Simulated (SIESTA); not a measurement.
System: MgS, space group P1 (No. 1).

Starting cell:
```yaml
crystal:
  lattice:
    - [4.00664, 0.00000, 0.00000]
    - [2.00332, 3.46985, 0.00000]
    - [2.00332, 1.15662, 3.27141]
  atoms:
    - { symbol: S, position: [0.24812, 0.23831, 0.27016] }
    - { symbol: Mg, position: [0.00651, 0.99313, 0.99234] }
```

Method: DFT in numerical atomic orbitals with pseudopotentials, no spin polarisation; energies at scaled volumes of the given cell, shape and fractions fixed, counted from the fit's minimum, third-order Birch-Murnaghan fit (SIESTA 5.4.2). Level: optB88-vdW.

- k mesh: 8×8×8
- occupations: Fermi–Dirac
- smearing width: 0.05 eV
- potentials: unnamed-code NC
- program settings: basis SZP, mesh cutoff 800 Ry

Describe the result: the energy against volume. The volume takes the values 21.38, 21.83, 22.29, 22.74, 23.20, 23.65, 24.10 Å³/atom.

A third-order Birch–Murnaghan fit gives V0 = 22.20 Å³/atom, B0 = 69.4 GPa. The energy is 6.93 meV/atom at volume 21.38 Å³/atom and 31.75 meV/atom at 24.10 Å³/atom; the lowest computed point is at volume 22.29 Å³/atom (−0.15 meV/atom).

```json
{"volume (Å³/atom)": "21.38", "energy (meV/atom)": "6.93"}
{"volume (Å³/atom)": "21.83", "energy (meV/atom)": "1.58"}
{"volume (Å³/atom)": "22.29", "energy (meV/atom)": "-0.15"}
{"volume (Å³/atom)": "22.74", "energy (meV/atom)": "2.71"}
{"volume (Å³/atom)": "23.20", "energy (meV/atom)": "9.27"}
{"volume (Å³/atom)": "23.65", "energy (meV/atom)": "18.74"}
{"volume (Å³/atom)": "24.10", "energy (meV/atom)": "31.75"}
```

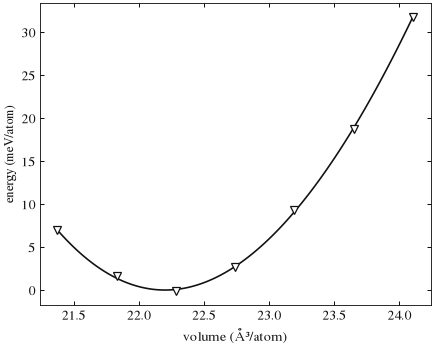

Note: shape and atomic fractions are frozen while scaling, which makes layered, chain and framework solids too stiff.

Run time: the optB88-vdW equation of state behind this (2 atoms in its input) took 2.5 min on one thread of Arm Neoverse V1. The host was shared with other jobs, which can slow a run.
